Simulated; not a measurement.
# Magnetic state of MnHO2 from several starts

A self-consistent run ends on one state, which hangs on the start. Several orders of MnHO2 are therefore started and their energies compared.

Method: LDA with U = 4 eV on Mn d; plane-wave spin-polarised DFT, collinear, default PAW files, self-consistent single point.

### 1. Set-up

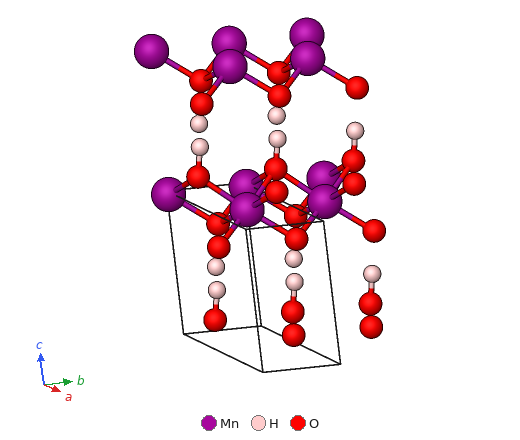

The cell as given, slightly off an axis (manganese purple, hydrogen pink, oxygen red). 1×2×2 cells are drawn. This picture shows the conventional cell, with its axes. Bonds to atoms that aren't drawn are left out. Some periodic images of atoms are drawn too.

### 2. Run 1 (ferro +)

The first start has every moment pointing the same way.

Input file input.yaml:

```yaml
crystal:
  lattice:
    - [2.8296732165, -1.4440645244, 0.0]
    - [2.8296732165, 1.4440645244, 0.0]
    - [-1.4312553394, 0.0, 4.5313554163]
  atoms:
    - { symbol: Mn, position: [0.97790659, 0.97790659, 0.01877441], spin: 4.5 }
    - { symbol: H, position: [0.48433956, 0.48433956, 0.55472081] }
    - { symbol: O, position: [0.55517488, 0.55517488, 0.78247092] }
    - { symbol: O, position: [0.38962752, 0.38962752, 0.22882038] }
magnetization:
  spin_polarized: true
kpoints:
  mp_grid: { grid: [10, 10, 6] }
hamiltonian:
  xc: lda
  hubbard: { sites: [{ species: Mn, l: d, u_eff: 4.0 }] }
scf:
  occupations: { method: fermi_dirac, width: 0.1 }
checkpoint:
  write: ground.run
  compress: false
  write_wavefunctions: false
  write_every: 100000
```

Run with:

```console
$ dft run input.yaml --threads 2 --pin off --max-ram 5120MiB --backend cpu --events-out ev --progress --plain --runs-dir out
```

Numbers of over 12 decimals in the logs are rounded to 6 here.

The log of the run:

```text
Mn: projections on atomic orbitals take those of the free atom [Ne] 3s2 3p6 3d5 4s2, of charge +0.00 (hamiltonian.pseudopotentials.projection_atoms); the dataset's partial waves leave at most 9.0e-7 of an orbital's norm unspanned inside its sphere
H: projections on atomic orbitals take those of the free atom 1s1, of charge +0.00 (hamiltonian.pseudopotentials.projection_atoms); the dataset's partial waves leave at most 1.2e-11 of an orbital's norm unspanned inside its sphere
O: projections on atomic orbitals take those of the free atom [He] 2s2 2p4, of charge +0.00 (hamiltonian.pseudopotentials.projection_atoms); the dataset's partial waves leave at most 1.9e-8 of an orbital's norm unspanned inside its sphere
Engine: dft, aarch64-unknown-linux-gnu
Pseudopotentials: kind: paw
Pseudopotential: Mn, paw, valence charge 15, recommended cutoff 420 eV (normal), Mn.paw
Pseudopotential: H, paw, valence charge 1, recommended cutoff 420 eV (normal), H.paw
Pseudopotential: O, paw, valence charge 6, recommended cutoff 420 eV (normal), O.paw
Functional definition: SPW92
  exchange = slater_x
  correlation = pw_c
Crystal: 4 atoms, lattice volume = 37.032 Å³
Basis set: ecut = 420 eV, 735 PW (Γ)
Bands: 21, of which v1, the nominal top of the filled ones, is band 14 counted from 1 (13 counted from 0)
Symmetry: 2 space group operations
Space group: Cm (ITA 8), of the structure as read, at distance tolerance 3.3e-5 Å
Magnetic group: BNS 8.32 (UNI 39), of the structure as read, at distance tolerance 3.3e-5 Å
k-points: 172 of 600 (time reversal used)
Non-local potential: Mn, projectors of the file, l = 0: 3, l = 1: 2, l = 2: 3, l = 3: 1
Non-local potential: H, projectors of the file, l = 0: 2, l = 1: 1
Non-local potential: O, projectors of the file, l = 0: 2, l = 1: 2, l = 2: 1
PAW form: soft (Blöchl's): semilocal exchange-correlation on the pseudo side does not see the compensation charge
PAW frozen core: Mn, regenerated for the run's functional, and the local potential with it (the file was generated under x = pbe(κ = 0.804, μ = 0.219515), c = pbe(β = 0.066725))
PAW frozen core: O, regenerated for the run's functional, and the local potential with it (the file was generated under x = pbe(κ = 0.804, μ = 0.219515), c = pbe(β = 0.066725))
PAW one-centre angular grid: Mn, 590 points (default); XC on 64 Gauss nodes
PAW one-centre angular grid: H, 110 points (default); XC on 64 Gauss nodes
PAW one-centre angular grid: O, 110 points (default); XC on 64 Gauss nodes
Initial density: superposition of atomic densities (chi_scale 0.1, normalization cell, long waves kept (reshape's long-wave potential 0.10 eV rms))
Starting moments: Σ|m| = 4.5 μB on 1 of 4 sites
Initial wavefunctions: pseudopotential atomic-orbital guess
Functional: x = slater, c = lda
SCF iter   1: F=—  HF=-4968.679218 eV  |F-HF|=—  |Δ(HF+E_count)|=         —  Δρ=1.25e-1 (↑9.67e-2 ↓1.25e-1)  dr2=1.98e1  dr2_m=1.72e-1  M=3.991 μB ∫|m|=4.073 μB  β_m=0.30  ethr=3.10e-3  ⟨swp⟩=5.2  Hψ=28575  notcnv=0
preconditioner: auto → Kerker (q_TF=auto, 2.604 Å⁻¹)  [metal: Δε(μ)=0.026 eV  Ē_g=14.268 eV  σ=0.100 eV  W_gap=0.07  n_scr=10 (ndim 8)  ℏωp=27.3 eV  f_vac=0.023  D(μ)=0.92/eV (n_scr^D=2)]
spin=Collinear: Kerker preconditioning applied to the charge; magnetization (m = ρ↑ − ρ↓) channel mixes plain (no charge-response kernel on spin).
SCF iter   2: F=—  HF=-4966.171902 eV  |F-HF|=—  |Δ(HF+E_count)|=    2.51e0  Δρ=3.74e-2 (↑3.74e-2 ↓3.52e-2)  dr2=2.31e0  dr2_m=1.48e-1  M=4.000 μB ∫|m|=4.320 μB  β_m=1.00  ethr=3.10e-3  ⟨swp⟩=3.1  Hψ=18592  notcnv=0  defer=174
SCF iter   3: F=—  HF=-4966.118526 eV  |F-HF|=—  |Δ(HF+E_count)|=   5.34e-2  Δρ=2.46e-2 (↑2.46e-2 ↓1.81e-2)  dr2=1.22e0  dr2_m=1.13e-2  M=4.000 μB ∫|m|=4.324 μB  β_m=1.00  ethr=3.10e-3  ⟨swp⟩=2.2  Hψ=10647  notcnv=0  defer=176
SCF iter   4: F=—  HF=-4965.889837 eV  |F-HF|=—  |Δ(HF+E_count)|=   2.29e-1  Δρ=1.40e-2 (↑1.40e-2 ↓9.12e-3)  dr2=2.40e-1  dr2_m=5.82e-3  M=4.000 μB ∫|m|=4.300 μB  β_m=0.30  ethr=3.10e-3  ⟨swp⟩=2.9  Hψ=13490  notcnv=0  defer=183
SCF iter   5: F=—  HF=-4965.903026 eV  |F-HF|=—  |Δ(HF+E_count)|=   1.32e-2  Δρ=1.03e-2 (↑1.03e-2 ↓5.96e-3)  dr2=8.03e-2  dr2_m=6.04e-3  M=4.000 μB ∫|m|=4.275 μB  β_m=0.30  ethr=8.58e-4  ⟨swp⟩=2.5  Hψ=13104  notcnv=0  defer=593
SCF iter   6: F=—  HF=-4965.919440 eV  |F-HF|=—  |Δ(HF+E_count)|=   1.64e-2  Δρ=5.00e-3 (↑5.00e-3 ↓4.98e-3)  dr2=1.62e-2  dr2_m=3.18e-3  M=4.000 μB ∫|m|=4.260 μB  β_m=0.30  ethr=2.87e-4  ⟨swp⟩=2.6  Hψ=11738  notcnv=0  defer=593
SCF iter   7: F=—  HF=-4965.943341 eV  |F-HF|=—  |Δ(HF+E_count)|=   2.39e-2  Δρ=4.29e-3 (↑3.27e-3 ↓4.29e-3)  dr2=4.19e-3  dr2_m=3.33e-3  M=4.000 μB ∫|m|=4.242 μB  β_m=0.30  ethr=5.79e-5  ⟨swp⟩=2.2  Hψ=10682  notcnv=0  defer=593
Mixer restart at iter 7: flushing history
spin-set hold released at iteration 7 (site moments contracting): the magnetisation degrees of freedom join the quasi-Newton model from the next iteration; the mixer history was flushed
SCF iter   8: F=—  HF=-4965.958113 eV  |F-HF|=—  |Δ(HF+E_count)|=   1.48e-2  Δρ=3.91e-3 (↑3.91e-3 ↓3.43e-3)  dr2=2.80e-3  dr2_m=3.82e-3  M=4.000 μB ∫|m|=4.225 μB  β_m=0.59  ethr=1.49e-5  ⟨swp⟩=1.0  Hψ=6860  notcnv=0  defer=593
SCF iter   9: F=—  HF=-4965.983754 eV  |F-HF|=—  |Δ(HF+E_count)|=   2.56e-2  Δρ=3.50e-3 (↑1.46e-3 ↓3.50e-3)  dr2=4.11e-3  dr2_m=1.06e-3  M=4.000 μB ∫|m|=4.174 μB  β_m=0.61  ethr=1.00e-5  ⟨swp⟩=2.0  Hψ=12877  notcnv=0  defer=593
SCF iter  10: F=—  HF=-4965.984534 eV  |F-HF|=—  |Δ(HF+E_count)|=   7.80e-4  Δρ=1.89e-3 (↑1.89e-3 ↓8.49e-4)  dr2=5.06e-4  dr2_m=6.03e-4  M=4.000 μB ∫|m|=4.156 μB  β_m=0.79  ethr=1.00e-5  ⟨swp⟩=2.5  Hψ=12072  notcnv=0  defer=593
SCF iter  11: F=—  HF=-4965.984727 eV  |F-HF|=—  |Δ(HF+E_count)|=   1.93e-4  Δρ=4.66e-4 (↑3.15e-4 ↓4.66e-4)  dr2=8.89e-5  dr2_m=3.87e-5  M=4.000 μB ∫|m|=4.149 μB  β_m=0.85  ethr=1.81e-6  ⟨swp⟩=2.0  Hψ=9358  notcnv=0  defer=593
SCF iter  12: F=—  HF=-4965.984740 eV  |F-HF|=—  |Δ(HF+E_count)|=   1.27e-5  Δρ=1.55e-4 (↑1.52e-4 ↓1.55e-4)  dr2=3.31e-5  dr2_m=8.45e-7  M=4.000 μB ∫|m|=4.147 μB  β_m=0.78  ethr=3.17e-7  ⟨swp⟩=2.1  Hψ=10356  notcnv=0  defer=595
SCF iter  13: F=—  HF=-4965.984734 eV  |F-HF|=—  |Δ(HF+E_count)|=   5.33e-6  Δρ=5.13e-5 (↑5.13e-5 ↓4.11e-5)  dr2=8.74e-6  dr2_m=1.43e-7  M=4.000 μB ∫|m|=4.147 μB  β_m=0.89  ethr=1.18e-7  ⟨swp⟩=2.4  Hψ=9883  notcnv=0  defer=595
SCF iter  14: F=—  HF=-4965.984733 eV  |F-HF|=—  |Δ(HF+E_count)|=   1.33e-6  Δρ=4.22e-5 (↑4.22e-5 ↓2.63e-5)  dr2=1.71e-6  dr2_m=3.37e-8  M=4.000 μB ∫|m|=4.147 μB  β_m=0.86  ethr=3.12e-8  ⟨swp⟩=2.4  Hψ=9093  notcnv=0  defer=595
SCF iter  15: F=—  HF=-4965.984732 eV  |F-HF|=—  |Δ(HF+E_count)|=   4.39e-7  Δρ=1.12e-5 (↑7.68e-6 ↓1.12e-5)  dr2=1.61e-7  dr2_m=1.13e-8  M=4.000 μB ∫|m|=4.147 μB  β_m=0.90  ethr=6.12e-9  ⟨swp⟩=2.4  Hψ=10622  notcnv=0  defer=594
iter 16 met the thresholds in force, and the SCF goes on: an eigenvalue changes by 0.84 meV, over its tolerance of 0.50 meV (output.eigenvalues, Limitations)
SCF iter  16: F=-4965.984732 eV  HF=-4965.984732 eV  |F-HF|=1.93e-8  |Δ(HF+E_count)|=   1.04e-9  Δρ=6.78e-6 (↑6.78e-6 ↓4.04e-6)  dr2=3.28e-8  dr2_m=9.71e-10  M=4.000 μB ∫|m|=4.147 μB  β_m=0.95  ethr=3.57e-10  ⟨swp⟩=2.3  Hψ=13624  notcnv=0
SCF iter  17: F=-4965.984732 eV  HF=-4965.984732 eV  |F-HF|=2.87e-10  |Δ(HF+E_count)|=   1.04e-9  Δρ=9.98e-7 (↑6.74e-7 ↓9.98e-7)  dr2=7.22e-10  dr2_m=5.61e-11  M=4.000 μB ∫|m|=4.147 μB  ethr=1.17e-10  ⟨swp⟩=1.0  Hψ=18352  notcnv=0
SCF 1 converged in 17 iterations: F = -4965.984732 eV  dr2 = 7.22e-10
  greatest PAW one-centre occupation: 1.003 electrons in one spin orbital (limit 2), on the Mn atom at site 0 (counted from 0), in its partial waves of l = 1
SCF converged after 17 iterations
an eigenvalue changed by more than its tolerance at an iteration that met the thresholds in force, so the SCF went on 1 time: the last check found none over its tolerance
Magnetization: 4.0000 μB (16.0000 up, 12.0000 down)
Absolute magnetization: 4.1547 μB (∫|ρ↑−ρ↓|, with the PAW one-centre terms)
Spin contamination: 0.0663 ħ² per cell (⟨S²⟩ above its minimum at these occupations)
Per-site moments (μB) at R_I (Å): [(3.329927, 0.786091), (0.00460708, 0.426827), (0.00696147, 0.426827), (-0.000602769, 0.609843)]
Free energy (F): -4965.984732 eV
Harris-Foulkes:  -4965.984732 eV  (|F-HF|=2.87e-10)
Internal energy: -4965.983766 eV  (E = F + TS)
E sigma→0 (E₀):  -4965.984249 eV
Entropy (-TS):   -0.000966 eV (-0.242 meV/atom)
Fermi energy:    7.994073 eV
--- Per-component energies (eV) ---
  E_band       = -377.970397
  E_kinetic    = 659.285931
  E_local      = -3398.489342  (includes V_loc(G=0)·N_el)
  E_nonlocal   = 350.650804
  E_hartree    = 1364.223354
  E_xc         = -264.185721
  E_vxc        = -340.000281  (∫ρ·V_xc dr)
  E_hubbard    = 1.537886  (on-site DFT+U / exact-exchange correction)
  E_vhub       = -7.057033  (the Hubbard potential's part of the band-sum identity)
  E_paw        = -1537.058112  (= ΣΔE_a)
  E_vpaw       = -370.811664  (= ΣTr[D̂ρ^β])
  E_aug_tail   = 0.004018  (compensation charges beyond the density's cutoff)
  E_ewald      = -2142.530381
  E_core_change = 0.577796  (= ΣΔE_core)
  E_smearing   = -0.000966  (= −TS)
  E_closure    = 0.000000  (closes the sum)
  Σ components = -4965.984732   (vs F -4965.984732, Δ=0.00e0)
Occupation matrices written to <dir>
```

Wall time 21 s (2 threads of Arm Neoverse V2, shared host); peak memory 0.55 GiB.

Site moment by atom:

```csv
atom,site moment (μB)
Mn1,3.33
H2,0.00
O3,0.01
O4,0.00
```

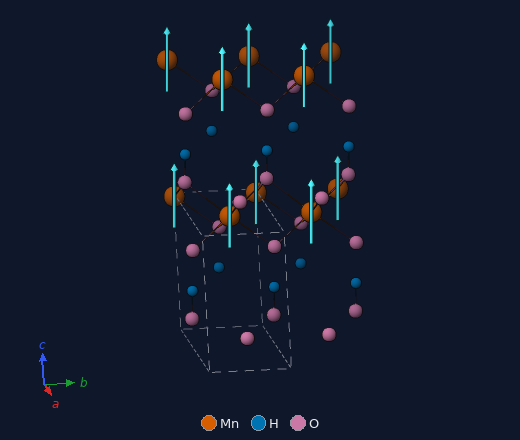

Site moment as arrows, the longest 3.33 μB. Up and down stand for the sign. Arrows give size and sign along the axis of quantisation, drawn up and down the page. Bonds to atoms that aren't drawn are left out. 1×2×2 conventional cells are drawn. Some periodic images of atoms are drawn too.

The run ends ferromagnetic, with moments up to 3.33 μB.

### 3. Run 2 (antiferro q=(0,1/2,0) +−)

Wavevectors q are in fractions of the reciprocal vectors of the first cell as typed.

Opposed moments come next; the k mesh has the same density, so that energies compare.

The shells start from the occupation matrices of the lowest run so far, in the hope that the orders share one orbital state.

This order needs a doubled cell of 8 atoms.

Input file input.yaml:

```yaml
crystal:
  lattice:
    - [2.8296732165, -1.4440645244, 0.0]
    - [5.659346433, 2.8881290488, 0.0]
    - [-1.4312553394, 0.0, 4.5313554163]
  atoms:
    - { symbol: Mn, position: [0.97790659, 0.488953295, 0.01877441], spin: 4.5 }
    - { symbol: Mn, position: [0.97790659, 0.988953295, 0.01877441], spin: -4.5 }
    - { symbol: H, position: [0.48433956, 0.24216978, 0.55472081] }
    - { symbol: H, position: [0.48433956, 0.74216978, 0.55472081] }
    - { symbol: O, position: [0.55517488, 0.27758744, 0.78247092] }
    - { symbol: O, position: [0.55517488, 0.77758744, 0.78247092] }
    - { symbol: O, position: [0.38962752, 0.19481376, 0.22882038] }
    - { symbol: O, position: [0.38962752, 0.69481376, 0.22882038] }
magnetization:
  spin_polarized: true
kpoints:
  mp_grid: { grid: [10, 5, 6] }
hamiltonian:
  xc: lda
  hubbard:
    occupation_matrices:
      a0_more:
        matrix:
          - [0.9973, 0.0016, 0.0, -0.002, 0.0]
          - [0.0016, 0.9881, 0.0, 0.0063, 0.0]
          - [0.0, 0.0, 0.6735, 0.0, -0.2365]
          - [-0.002, 0.0063, 0.0, 0.9919, 0.0]
          - [0.0, 0.0, -0.2365, 0.0, 0.8235]
      a0_less:
        matrix:
          - [0.0576, 0.0102, 0.0, 0.0063, 0.0]
          - [0.0102, 0.1032, 0.0, -0.0304, 0.0]
          - [0.0, 0.0, 0.1905, 0.0, 0.0925]
          - [0.0063, -0.0304, 0.0, 0.1086, 0.0]
          - [0.0, 0.0, 0.0925, 0.0, 0.1322]
    sites:
      - { site: 0, l: d, u_eff: 4.0, starting_ns: [{ spin: up, occupation_matrix: a0_more }, { spin: down, occupation_matrix: a0_less }] }
      - { site: 1, l: d, u_eff: 4.0, starting_ns: [{ spin: up, occupation_matrix: a0_less }, { spin: down, occupation_matrix: a0_more }] }
scf:
  occupations: { method: fermi_dirac, width: 0.1 }
  lower_state_search: "off"
checkpoint:
  write: ground.run
  compress: false
  write_wavefunctions: false
  write_every: 100000
```

The log of the run:

```text
[...]
Crystal: 8 atoms, lattice volume = 74.065 Å³
Basis set: ecut = 420 eV, 1461 PW (Γ)
Bands: 41, of which v1, the nominal top of the filled ones, is band 28 counted from 1 (27 counted from 0)
Symmetry: 1 space group operations
[...]
k-points: 152 of 300 (time reversal used)
[...]
Starting moments: Σ|m| = 9 μB on 2 of 8 sites
Starting magnetic order: antiferromagnet; a translation exchanges its spin sublattices: spin-degenerate at every k-point
[...]
the translation (0, 0.5, 0) carries every atom to within crystal.symmetry.tolerance of an atom of its element with the starting moment reversed, but both spin channels are solved: the dense FFT box has an odd point count along it
SCF iter   1: F=—  HF=-9937.945605 eV  |F-HF|=—  |Δ(HF+E_count)|=         —  Δρ=1.27e-1 (↑1.27e-1 ↓1.27e-1)  dr2=4.74e1  dr2_m=1.26e0  M=0.000 μB ∫|m|=7.347 μB  β_m=0.30  ethr=3.10e-3  ⟨swp⟩=5.3  Hψ=46933  notcnv=0  defer=59
[...]
spin=Collinear: Resta preconditioning applied to the charge; magnetization (m = ρ↑ − ρ↓) channel mixes plain (no charge-response kernel on spin).
SCF iter   2: F=—  HF=-9932.703337 eV  |F-HF|=—  |Δ(HF+E_count)|=    5.24e0  Δρ=5.11e-2 (↑5.11e-2 ↓5.11e-2)  dr2=4.37e0  dr2_m=5.51e-1  M=-0.000 μB ∫|m|=8.182 μB  β_m=0.30  ethr=3.10e-3  ⟨swp⟩=3.5  Hψ=29231  notcnv=0  defer=892
[...]
SCF iter  15: F=-9932.028202 eV  HF=-9932.028202 eV  |F-HF|=1.71e-8  |Δ(HF+E_count)|=   1.92e-8  Δρ=3.11e-6 (↑3.11e-6 ↓3.09e-6)  dr2=2.56e-8  dr2_m=2.08e-9  M=0.000 μB ∫|m|=8.175 μB  ethr=1.79e-10  ⟨swp⟩=2.7  Hψ=22390  notcnv=0
SCF 1 converged in 15 iterations: F = -9932.028202 eV  dr2 = 2.56e-8
[...]
SCF converged after 15 iterations
Magnetization: 0.0000 μB (28.0000 up, 28.0000 down)
Absolute magnetization: 8.1924 μB (∫|ρ↑−ρ↓|, with the PAW one-centre terms)
[...]
Per-site moments (μB) at R_I (Å): [(3.290067, 0.786091), (-3.290067, 0.786091), (0.000446303, 0.426827), (-0.000446305, 0.426827), (0.018512, 0.426827), (-0.018512, 0.426827), (-0.037318, 0.609843), (0.037318, 0.609843)]
Free energy (F): -9932.028202 eV
[...]
Internal energy: -9932.027921 eV  (E = F + TS)
E sigma→0 (E₀):  -9932.028062 eV
Entropy (-TS):   -0.000281 eV (-0.035 meV/atom)
Fermi energy:    7.794432 eV
[...]
--- Specified on-site occupations, and those of the state reported ---
  electrons in the specified blocks: 10.1328 specified, 10.1587 found
  site 1 (l=d) ↓: largest change of an orbital's occupation 0.0176; electrons 4.4743 specified, 4.4591 found; spectral distance 0.0141
  site 0 (l=d) ↑: largest change of an orbital's occupation 0.0176; electrons 4.4743 specified, 4.4591 found; spectral distance 0.0141
[...]
Occupation matrices written to <dir>
```

Elapsed: 57 s, on 2 threads; peak memory 0.96 GiB.

Site moment by atom:

```csv
atom,site moment (μB)
Mn1,3.29
Mn2,-3.29
H3,0.00
H4,0.00
O5,0.02
O6,-0.02
O7,-0.04
O8,0.04
```

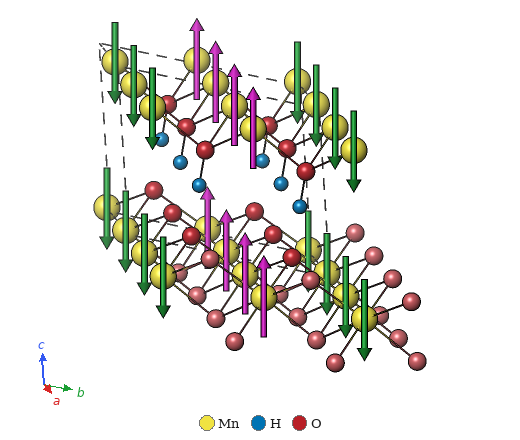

Site moment as arrows, the longest 3.29 μB. Up and down stand for the sign. Arrows give size and sign along the axis of quantisation, drawn up and down the page. The two directions have two colours. 3×1×1 cells are drawn. Some periodic images of atoms are drawn too.

The run ends antiferromagnetic, with moments up to 3.29 μB, 7.34 meV an atom below the first run in free energy.

### 4. Run 3 (antiferro q=(0,0,1/2) +−)

A self-consistent run from these starting moments shows which magnetic state they lead to.

The shells start from the occupation matrices of the lowest run so far, in the hope that the orders share one orbital state.

The cell is doubled to 8 atoms to hold this order.

This run holds the same structure in another cell (b 6.354 → 3.177 Å, c 4.752 → 9.504 Å).

Input file input.yaml:

```yaml
crystal:
  lattice:
    - [2.8296732165, -1.4440645244, 0.0]
    - [2.8296732165, 1.4440645244, 0.0]
    - [-2.8625106788, 0.0, 9.0627108326]
  atoms:
    - { symbol: Mn, position: [0.97790659, 0.97790659, 0.009387205], spin: 4.5 }
    - { symbol: Mn, position: [0.97790659, 0.97790659, 0.509387205], spin: -4.5 }
    - { symbol: H, position: [0.48433956, 0.48433956, 0.277360405] }
    - { symbol: H, position: [0.48433956, 0.48433956, 0.777360405] }
    - { symbol: O, position: [0.55517488, 0.55517488, 0.39123546] }
    - { symbol: O, position: [0.55517488, 0.55517488, 0.89123546] }
    - { symbol: O, position: [0.38962752, 0.38962752, 0.11441019] }
    - { symbol: O, position: [0.38962752, 0.38962752, 0.61441019] }
magnetization:
  spin_polarized: true
kpoints:
  mp_grid: { grid: [10, 10, 3] }
hamiltonian:
  xc: lda
  hubbard:
    occupation_matrices:
      a0_more:
        matrix:
          - [0.9963, 0.0012, 0.001, -0.0016, 0.0007]
          - [0.0012, 0.9874, -0.0048, 0.0057, -0.0038]
          - [0.001, -0.0048, 0.6682, 0.0025, -0.2443]
          - [-0.0016, 0.0057, 0.0025, 0.9925, 0.0019]
          - [0.0007, -0.0038, -0.2443, 0.0019, 0.8147]
      a0_less:
        matrix:
          - [0.064, 0.0108, 0.0017, 0.0054, -0.0003]
          - [0.0108, 0.1115, -0.0027, -0.0299, -0.0003]
          - [0.0017, -0.0027, 0.1949, -0.0008, 0.09]
          - [0.0054, -0.0299, -0.0008, 0.1158, 0.0015]
          - [-0.0003, -0.0003, 0.09, 0.0015, 0.1339]
    sites:
      - { site: 0, l: d, u_eff: 4.0, starting_ns: [{ spin: up, occupation_matrix: a0_more }, { spin: down, occupation_matrix: a0_less }] }
      - { site: 1, l: d, u_eff: 4.0, starting_ns: [{ spin: up, occupation_matrix: a0_less }, { spin: down, occupation_matrix: a0_more }] }
scf:
  occupations: { method: fermi_dirac, width: 0.1 }
  lower_state_search: "off"
checkpoint:
  write: ground.run
  compress: false
  write_wavefunctions: false
  write_every: 100000
```

The log of the run:

```text
[...]
Free energy (F): -9931.959770 eV
[...]
Internal energy: -9931.958432 eV  (E = F + TS)
E sigma→0 (E₀):  -9931.959101 eV
Entropy (-TS):   -0.001338 eV (-0.167 meV/atom)
Fermi energy:    8.011219 eV
[...]
--- Specified on-site occupations, and those of the state reported ---
  electrons in the specified blocks: 10.1584 specified, 10.1322 found
[...]
Occupation matrices written to <dir>
[key lines of the parts left out:]
SCF converged after 17 iterations
Magnetization: 0.0000 μB (28.0000 up, 28.0000 down)
```

Elapsed: 38 s, on 2 threads; peak memory 0.84 GiB; 73 s of CPU time.

Site moment by atom:

```csv
atom,site moment (μB)
Mn1,3.32
Mn2,-3.32
H3,0.00
H4,0.00
O5,-0.01
O6,0.01
O7,0.00
O8,0.00
```

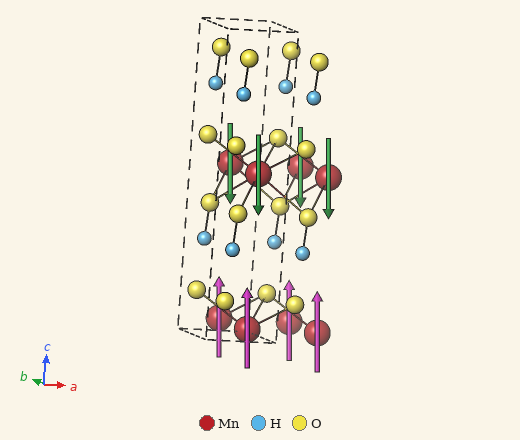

Site moment as arrows, the longest 3.32 μB. Up and down stand for the sign. Arrows give size and sign along the axis of quantisation, drawn up and down the page. The two directions have two colours. Bonds to atoms that aren't drawn are left out. 2×2×1 cells are drawn.

The run ends antiferromagnetic, with moments up to 3.32 μB, 1.21 meV an atom above the first run in free energy.

(Continued in part 2 of 2.)

[Logs and program files are shortened in this print: banners, set-up blocks, solver, clock and traceback lines can be left out without a mark of their own.]

[Logs are printed without paths, hosts, clocks, repeated set-up lines and the standing remarks that a program may print on its own settings, such as how far it seeks lower states.]

[Hosts, paths, dates, database ids (printed as entryN), source tags and the programs' standing remarks are cut or masked in the printed files.]

[Where a cell is said to come from a database of computed structures, the database is the Materials Project.]
